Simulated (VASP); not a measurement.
# TlBiSe₂: electron bands

TlBiSe₂, trigonal, space group R3̄m (No. 166), with a = 4.282 Å and c = 22.755 Å. These bands were calculated in VASP with the LDA functional (a plane-wave cutoff of 350 eV and 8 × 8 × 8 k-points). Dots are the computed points. Zero is the top of the valence band.

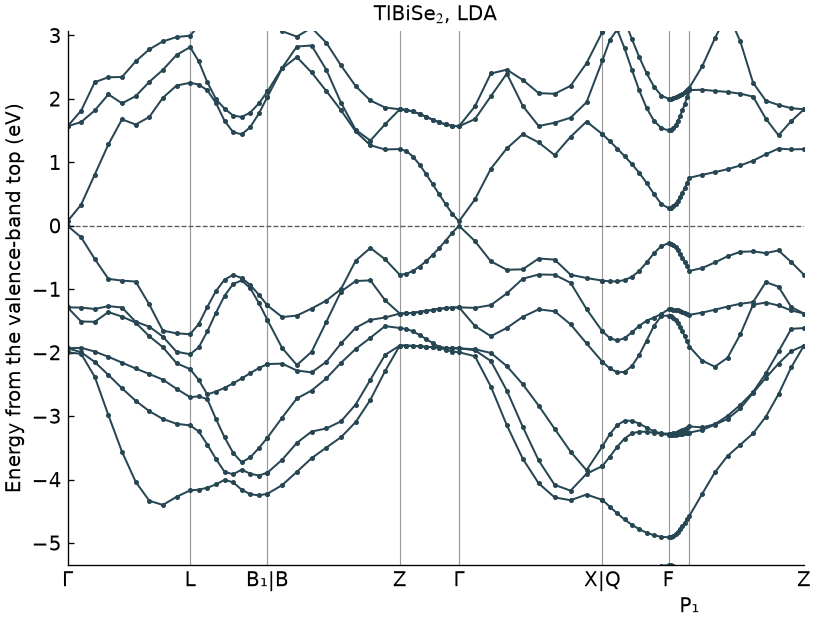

Both band edges lie at Γ on this path. The smallest gap on the path, 0.07 eV, is a vertical one to within 0.01 eV. The uppermost set of filled bands, six in number, spans 4.9 eV on these lines. The run leaves out spin–orbit coupling, which for Bi and Tl splits and shifts bands noticeably.

```
point  highest filled (eV)  lowest empty (eV)  difference (eV)
    Γ                 0.00               0.07             0.07
    L                −1.71               2.25             3.96
   B₁                −1.26               2.03             3.29
    B                −1.26               2.03             3.29
    Z                −0.77               1.21             1.98
    X                −0.87               1.44             2.31
    Q                −0.87               1.44             2.31
    F                −0.28               0.28             0.55
   P₁                −0.71               0.76             1.47
```

Cost of the run (VASP, SCF and bands, LDA, TlBiSe2, 4 atoms, k-mesh 8×8×8, cutoff 350 eV): 38 s of wall time on 8 MPI ranks of Intel Xeon Platinum 8259CL at 2.50GHz (Skylake/Cascade Lake), shared host.
